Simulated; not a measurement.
# SiH$_{3}$ClO: single-point calculation

The run: single-point calculation of SiH$_{3}$ClO. Method and program: RKS B3LYP-D4/def2-TZVPP.

The geometry comes from this level: PBE0-D4/def2-TZVP.

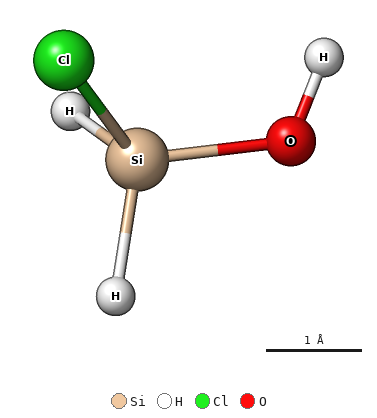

Fig. 1: The structure (ball-and-stick view, seen at a tilt).

### Input
```yaml
crystal:
  periodic: [false, false, false]
  atoms:
    - {symbol: Si, position_ang: [-0.565022, 0.812087, -0.275427]}
    - {symbol: H, position_ang: [-0.755798, 1.412422, -1.615699]}
    - {symbol: H, position_ang: [-1.765283, 0.106399, 0.208748]}
    - {symbol: Cl, position_ang: [-0.168364, 2.379104, 0.993848]}
    - {symbol: O, position_ang: [0.644269, -0.284682, -0.261526]}
    - {symbol: H, position_ang: [1.518411, -0.007635, -0.540397]}
basis:
  gaussian: {orbitals: def2-TZVPP}
hamiltonian: {xc: {name: B3LYP}, dispersion: d4}
```

Hardware: 4 threads of Arm Neoverse V2, 23 GiB of memory available, shared host.

Run as:
```bash
dft run in.yaml --threads 4 --pin off --events-out ev --progress --plain --max-ram 9574MiB
```

### Log
```
Functional definition: B3LYP
  name "B3LYP"
  cite "Stephens, Devlin, Chabalowski & Frisch, J. Phys. Chem. 98, 11623 (1994) doi:10.1021/j100096a001"
  cite "Becke, Phys. Rev. A 38, 3098 (1988) doi:10.1103/PhysRevA.38.3098"
  cite "Lee, Yang & Parr, Phys. Rev. B 37, 785 (1988) doi:10.1103/PhysRevB.37.785"
  cite "Vosko, Wilk & Nusair, Can. J. Phys. 58, 1200 (1980) doi:10.1139/p80-159"
  parameter a0 = 0.2
  parameter ax = 0.72
  parameter ac = 0.81
  exchange = (1 - a0 - ax)*slater_x + ax*b88_x + a0*exact_x
  correlation = (1 - ac)*vwn_rpa_c + ac*lyp_c
932 factors; their error is unknown
mean field evaluation 1: about -22496.5486 eV, gradient 5.6e1 eV
mean field evaluation 2: about -22483.8904 eV, gradient 9.9e1 eV
mean field evaluation 4: about -22501.4535 eV, gradient 3.1e0 eV
mean field evaluation 8: about -22501.4676 eV, gradient 4.2e-2 eV
mean field -22501.50489538 eV, -826.9150528374 hartree, gradient 7.0e-5 eV, S^2 0.000000; 0 other end points of the search recorded, 0 dependent functions left out
reference -22501.50512760 eV, -826.9150613713 hartree; 21, 21 occupied and 136, 136 virtual orbitals, 932 factors
Total energy: -22501.68065353 eV, -826.9215118302 hartree
```

### Key numbers

| quantity | value |
| --- | --- |
| outcome | converged |
| total energy | −22501.6807 eV |
| mean-field energy | −22501.5051 eV |
| dispersion energy | −0.1755 eV |
| SCF solution under orbital rotations | stable |
| wall time | 1.3 s (CPU time 3.7 s) |
| peak memory | 0.42 GiB |
